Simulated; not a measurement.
# Single-point calculation, with input and output: Yb₃Ge₅

- system: Yb₃Ge₅ (P-62m, 8 atoms in the cell)
- method: DFT PBE, scalar-relativistic, plane waves, PAW, no spin polarisation

The structure derives from a Materials Project entry. Figures and captions count atoms from 1; the log counts them from 0 in places.

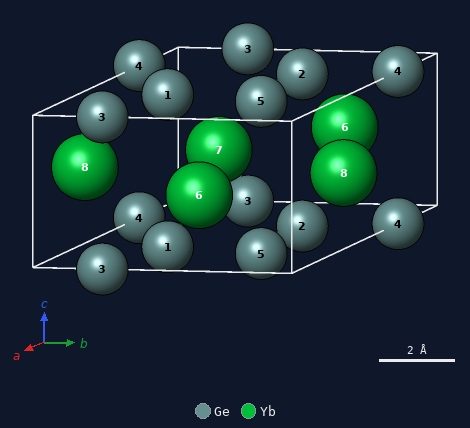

Figure 1. The input geometry (spheres-only view of the cell of the calculation, seen at an oblique angle; atoms are numbered from 1 in the order of the input). An atom can appear more than once, as a periodic image.

Key numbers:

| quantity | value |
| --- | --- |
| outcome | converged |
| space group (tolerance 0.01 Å) | P-62m (189) |
| electrons treated | 142 |
| free energy | −62864.5014 eV |
| Fermi energy | 11.847 eV |
| gap on the k-point mesh | none (metallic) |
| pressure | −1.84 GPa |
| largest force (length of the vector) | 0.172 eV/Å |
| hardware | 8 threads of Intel Xeon @ 2.90GHz (Ice Lake), 32 GiB of memory available, shared host |
| wall time | 1.8 s (CPU time 12 s) |
| peak memory | 0.89 GiB |

Input file:
```yaml
crystal:
  lattice:
    - [6.97407922, 0.0, 0.0]
    - [-3.48703961, 6.03972977, 0.0]
    - [0.0, 0.0, 4.31438243]
  atoms:
    - { symbol: Ge, position: [0.6666666667, 0.3333333333, 0.0] }
    - { symbol: Ge, position: [0.3333333333, 0.6666666667, 0.0] }
    - { symbol: Ge, position: [0.0, 0.268506, 0.0] }
    - { symbol: Ge, position: [0.268506, 0.0, 0.0] }
    - { symbol: Ge, position: [0.731494, 0.731494, 0.0] }
    - { symbol: Yb, position: [0.0, 0.642774, 0.5] }
    - { symbol: Yb, position: [0.357226, 0.357226, 0.5] }
    - { symbol: Yb, position: [0.642774, 0.0, 0.5] }
basis:
  ecutwfc: 420
kpoints:
  mp_grid: { grid: [3, 3, 4] }
hamiltonian:
  xc: pbe
scf:
  occupations: { method: gaussian, width: 0.1 }
output:
  forces: true
  stress: true
  eigenvalues: true
```

Command:
```bash
dft run input.yaml --threads 8 --pin off --max-ram 14336MiB --backend cpu --events-out ev --progress --plain --runs-dir out
```

What the program printed:
```
Engine: dft, x86_64-unknown-linux-gnu
Pseudopotentials: kind: paw
Pseudopotential: Ge, paw, valence charge 14, recommended cutoff 420 eV (normal), Ge.paw
Pseudopotential: Yb, paw, valence charge 24, recommended cutoff 420 eV (normal), Yb.paw
Functional definition: PBE
  parameter kappa = 0.804
  parameter beta = 0.06672455060314922
  exchange = pbe_x(kappa = kappa, mu = beta*pi^2/3)
  correlation = pbe_c(beta = beta)
Crystal: 8 atoms, lattice volume = 181.728 Å³
Basis set: ecut = 420 eV, 3597 PW (Γ), exchange–correlation on 96×96×60 points (8 copies of the dense FFT grid, shifted against one another)
Bands: 86, of which v1, the nominal top of the filled ones, is band 71 counted from 1 (70 counted from 0)
Symmetry: 12 space group operations
Space group: P-62m (ITA 189), of the structure as read, at distance tolerance 5.7e-5 Å
k-points: 9 of 36 (time reversal used)
Non-local potential: Ge, projectors of the file, l = 0: 2, l = 1: 2, l = 2: 3, l = 3: 1
Non-local potential: Yb, projectors of the file, l = 0: 3, l = 1: 2, l = 2: 2, l = 3: 3
PAW form: soft (Blöchl's): semilocal exchange-correlation on the pseudo side does not see the compensation charge
PAW one-centre angular grid: Ge, 590 points (default); XC on 64 Gauss nodes
PAW one-centre angular grid: Yb, 590 points (default); XC on 64 Gauss nodes
Initial density: superposition of atomic densities (neutral atoms: chi_scale 0, normalization atom), corrected by the library's trained network
Initial wavefunctions: pseudopotential atomic-orbital guess
Functional: x = pbe(κ = 0.804, μ = 0.2195149727645171), c = pbe(β = 0.06672455060314922)
SCF iter   1: F=—  HF=-62864.553841 eV  |F-HF|=—  |Δ(HF+E_count)|=         —  Δρ=1.66e-2  dr2=4.77e-1  ethr=1.77e-3  ⟨swp⟩=5.4  Hψ=2632  notcnv=0  defer=7
preconditioner: auto → Resta (q_TF=auto, 2.618 Å⁻¹)  ε∞=4.9  [insulator: Δε(μ)=0.195 eV  Ē_g=16.338 eV  σ=0.100 eV  W_gap=0.50  n_scr=56 (ndim 8)  ℏωp=32.1 eV  f_vac=0.007  D(μ)=3.37/eV (n_scr^D=26)  ε∞_Penn≈4.9]
SCF iter   2: F=—  HF=-62864.508387 eV  |F-HF|=—  |Δ(HF+E_count)|=   4.55e-2  Δρ=5.40e-3  dr2=5.83e-2  ethr=3.36e-4  ⟨swp⟩=2.0  Hψ=1562  notcnv=0  defer=19
preconditioner: auto → Kerker (q_TF=auto, 2.618 Å⁻¹)  [metal: Δε(μ)=0.010 eV  Ē_g=16.296 eV  σ=0.100 eV  W_gap=0.06  n_scr=56 (ndim 8)  ℏωp=32.1 eV  f_vac=0.007  D(μ)=3.68/eV (n_scr^D=26)]
SCF iter   3: F=—  HF=-62864.503539 eV  |F-HF|=—  |Δ(HF+E_count)|=   4.85e-3  Δρ=2.23e-3  dr2=1.36e-2  ethr=4.11e-5  ⟨swp⟩=1.2  Hψ=700  notcnv=0  defer=19
SCF iter   4: F=—  HF=-62864.501015 eV  |F-HF|=—  |Δ(HF+E_count)|=   2.52e-3  Δρ=3.28e-4  dr2=2.95e-4  ethr=9.57e-6  ⟨swp⟩=2.0  Hψ=969  notcnv=0  defer=19
SCF iter   5: F=—  HF=-62864.501396 eV  |F-HF|=—  |Δ(HF+E_count)|=   3.81e-4  Δρ=2.71e-4  dr2=1.18e-4  ethr=2.08e-7  ⟨swp⟩=2.1  Hψ=1339  notcnv=0  defer=19
SCF iter   6: F=—  HF=-62864.501383 eV  |F-HF|=—  |Δ(HF+E_count)|=   1.28e-5  Δρ=1.18e-4  dr2=3.09e-5  ethr=8.31e-8  ⟨swp⟩=2.0  Hψ=1329  notcnv=0  defer=19
SCF iter   7: F=—  HF=-62864.501354 eV  |F-HF|=—  |Δ(HF+E_count)|=   2.97e-5  Δρ=7.54e-5  dr2=1.23e-5  ethr=2.17e-8  ⟨swp⟩=2.0  Hψ=1260  notcnv=0  defer=19
SCF iter   8: F=—  HF=-62864.501352 eV  |F-HF|=—  |Δ(HF+E_count)|=   1.61e-6  Δρ=1.99e-5  dr2=2.30e-6  ethr=8.66e-9  ⟨swp⟩=2.0  Hψ=1242  notcnv=0  defer=19
SCF iter   9: F=—  HF=-62864.501352 eV  |F-HF|=—  |Δ(HF+E_count)|=   2.23e-7  Δρ=1.47e-5  dr2=6.90e-7  ethr=1.62e-9  ⟨swp⟩=2.1  Hψ=1226  notcnv=0  defer=19
SCF iter  10: F=-62864.501351 eV  HF=-62864.501352 eV  |F-HF|=5.80e-8  |Δ(HF+E_count)|=   1.36e-7  Δρ=4.10e-6  dr2=8.25e-8  ethr=7.04e-11  ⟨swp⟩=10.7  Hψ=4749  notcnv=0
SCF 1 converged in 10 iterations: F = -62864.501351 eV  dr2 = 8.25e-8
  greatest PAW one-centre occupation: 0.998 electrons in one spin orbital (limit 2), on the Ge atom at site 4 (counted from 0), in its partial waves of l = 2
```

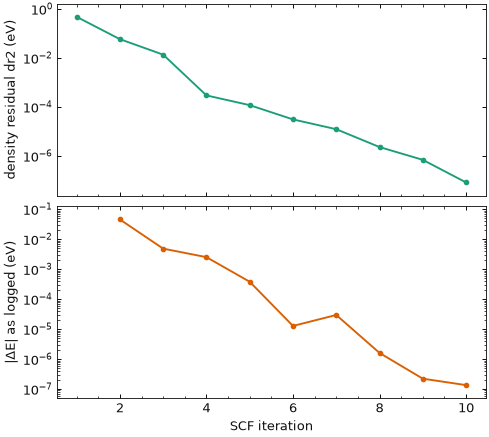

Figure 2. Convergence of the self-consistent field: density residual dr2 and size of the energy change against the SCF iteration. The residual falls at every step.

```
SCF converged after 10 iterations
Free energy (F): -62864.501351 eV
Harris-Foulkes:  -62864.501352 eV  (|F-HF|=5.80e-8)
Internal energy: -62864.480895 eV  (E = F + TS)
E sigma→0 (E₀):  -62864.491123 eV
Entropy (-TS):   -0.020457 eV (-2.557 meV/atom)
Fermi energy:    11.846957 eV
--- Per-component energies (eV) ---
  E_band       = -395.622530
  E_kinetic    = 1629.002455
  E_local      = -28719.332011  (includes V_loc(G=0)·N_el)
  E_nonlocal   = 3715.266949
  E_hartree    = 12552.370821
  E_xc         = -874.381466
  E_vxc        = -941.809649  (∫ρ·V_xc dr)
  E_paw        = -32143.070156  (= ΣΔE_a)
  E_vpaw       = -1183.479250  (= ΣTr[D̂ρ^β])
  E_aug_tail   = 0.001476  (compensation charges beyond the density's cutoff)
  E_ewald      = -19024.338962
  E_smearing   = -0.020457  (= −TS)
  E_closure    = -0.000000  (closes the sum)
  Σ components = -62864.501351   (vs F -62864.501351, Δ=0.00e0)
--- Forces (eV/Å), atoms counted from 1 ---
  atom   1  Ge    -0.00000000    -0.00000000     0.00000000
  atom   2  Ge    -0.00000000     0.00000000     0.00000000
  atom   3  Ge     0.08624832    -0.14938648     0.00000000
  atom   4  Ge    -0.17249664    -0.00000000     0.00000000
  atom   5  Ge     0.08624832     0.14938648     0.00000000
  atom   6  Yb     0.00016192    -0.00028045     0.00000000
  atom   7  Yb     0.00016192     0.00028045     0.00000000
  atom   8  Yb    -0.00032384     0.00000000     0.00000000
  max |Σ_I F_I| component: 1.71e-16 eV/Å
--- Stress (GPa, compression-positive) ---
       -1.749903      -0.000000       0.000000
       -0.000000      -1.749903       0.000000
        0.000000       0.000000      -2.020487
  P = ⅓ Tr σ = -1.8401 GPa (-18.401 kbar)
--- Band table (eV; the first three rows and the last of 9) ---
  k-point 0: bands = ["-39.4816", "-39.4770", "-39.4770", "-12.5682", "-12.5682", "-12.5005", "-12.5005", "-12.4828", "-12.4750", "-12.4750", "-12.4417", "-12.4289", "-12.4289", "-12.4114", "-12.4114", "-12.4075", "-12.3377", "-12.3323", "-12.3313", "-12.3284", "-12.3284", "-12.3238", "-12.3238", "-12.3187", "-12.3187", "-12.2916", "-12.2916", "-12.2909", "-11.8651", "-11.8523", "-11.8372", "-11.8372", "-11.8034", "-11.7795", "-11.7795", "-11.7338", "-11.7338", "0.5085", "3.4094", "3.7127", "3.7127", "5.5686", "7.0337", "7.0337", "10.2261", "10.7820", "11.2060", "11.2060", "11.3595", "11.3595", "11.3656", "11.4848", "11.4914", "11.4914", "11.4917", "11.5122", "11.5122", "11.5490", "11.5490", "11.5511", "11.5662", "11.5662", "11.5804", "11.5804", "11.5948", "11.6140", "11.6429", "11.6429", "11.6459", "11.7186", "11.8277", "11.8277", "12.6922", "12.8891", "14.1755", "14.8940", "14.8940", "15.1343", "15.1343", "15.4845", "15.7990", "15.7990", "16.1208", "16.3256", "16.3256", "17.1376"]
  k-point 1: bands = ["-39.4813", "-39.4767", "-39.4767", "-12.5734", "-12.5734", "-12.5012", "-12.5012", "-12.4814", "-12.4583", "-12.4583", "-12.4408", "-12.4378", "-12.4378", "-12.4096", "-12.4096", "-12.4082", "-12.3476", "-12.3446", "-12.3311", "-12.3311", "-12.3254", "-12.3254", "-12.3247", "-12.3201", "-12.3201", "-12.2889", "-12.2889", "-12.2880", "-11.8818", "-11.8501", "-11.8266", "-11.8266", "-11.8175", "-11.8175", "-11.7962", "-11.7244", "-11.7244", "0.8547", "3.3719", "3.7245", "3.7245", "5.6212", "7.5478", "7.5478", "8.0381", "10.3154", "10.6448", "10.6448", "11.3187", "11.3269", "11.3269", "11.4916", "11.4919", "11.5099", "11.5099", "11.5271", "11.5271", "11.5307", "11.5478", "11.5478", "11.5521", "11.5656", "11.5704", "11.5704", "11.5856", "11.5856", "11.6011", "11.6011", "11.6176", "11.9776", "12.0808", "12.0808", "12.8288", "13.8222", "13.8222", "13.9916", "15.2641", "15.2641", "15.3714", "15.8540", "15.8540", "16.4665", "16.4665", "16.5515", "16.6179", "16.6179"]
  k-point 2: bands = ["-39.4810", "-39.4764", "-39.4764", "-12.5774", "-12.5774", "-12.5011", "-12.5011", "-12.4800", "-12.4506", "-12.4506", "-12.4400", "-12.4373", "-12.4373", "-12.4090", "-12.4087", "-12.4087", "-12.3578", "-12.3512", "-12.3359", "-12.3359", "-12.3255", "-12.3255", "-12.3226", "-12.3201", "-12.3201", "-12.2867", "-12.2867", "-12.2856", "-11.9105", "-11.8579", "-11.8579", "-11.8355", "-11.8138", "-11.8138", "-11.7891", "-11.7163", "-11.7163", "1.2750", "3.3331", "3.7359", "3.7359", "5.6819", "6.7567", "8.2072", "8.2072", "9.9800", "10.2020", "10.2020", "11.0715", "11.3114", "11.3114", "11.5003", "11.5049", "11.5220", "11.5311", "11.5311", "11.5343", "11.5343", "11.5373", "11.5373", "11.5557", "11.5557", "11.5574", "11.5575", "11.5611", "11.5611", "11.6022", "11.6022", "11.6175", "11.6578", "12.6373", "12.6373", "12.8955", "13.2223", "13.2223", "13.8550", "13.8550", "14.8197", "14.8197", "15.5664", "15.7451", "16.3372", "16.3372", "17.2552", "17.2552", "17.5672"]
  k-point 8: bands = ["-39.4785", "-39.4785", "-39.4768", "-12.5475", "-12.5475", "-12.5470", "-12.5406", "-12.4620", "-12.4568", "-12.4568", "-12.4519", "-12.4519", "-12.4397", "-12.3969", "-12.3914", "-12.3914", "-12.3432", "-12.3432", "-12.3386", "-12.3386", "-12.3295", "-12.3277", "-12.3219", "-12.3219", "-12.3217", "-12.2919", "-12.2815", "-12.2815", "-11.8832", "-11.8832", "-11.8587", "-11.8366", "-11.8366", "-11.8125", "-11.7428", "-11.7428", "-11.7263", "1.9697", "1.9697", "2.8961", "5.7921", "5.7921", "8.1999", "8.1999", "8.5600", "8.8502", "9.3139", "10.1882", "10.1882", "10.8626", "10.8626", "11.4240", "11.4240", "11.4984", "11.5242", "11.5242", "11.5300", "11.5405", "11.5437", "11.5437", "11.5485", "11.5603", "11.5603", "11.5641", "11.5736", "11.5751", "11.5751", "11.5779", "11.5810", "11.5810", "11.6628", "11.6628", "12.4852", "12.4852", "13.3066", "14.2221", "15.6252", "16.1732", "16.1732", "16.3076", "16.5122", "16.5122", "17.0826", "17.4552", "17.4552", "17.6656"]
```

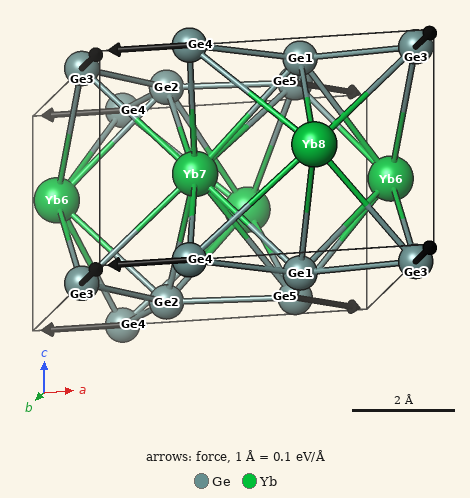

Figure 3. Forces on the atoms as black arrows (ball-and-stick view of the cell of the calculation, seen at an oblique angle; atoms are numbered from 1 in the order of the input). The largest act on Ge3, Ge4, Ge5 (0.17 eV/Å). The geometry is not a stationary point of this energy.
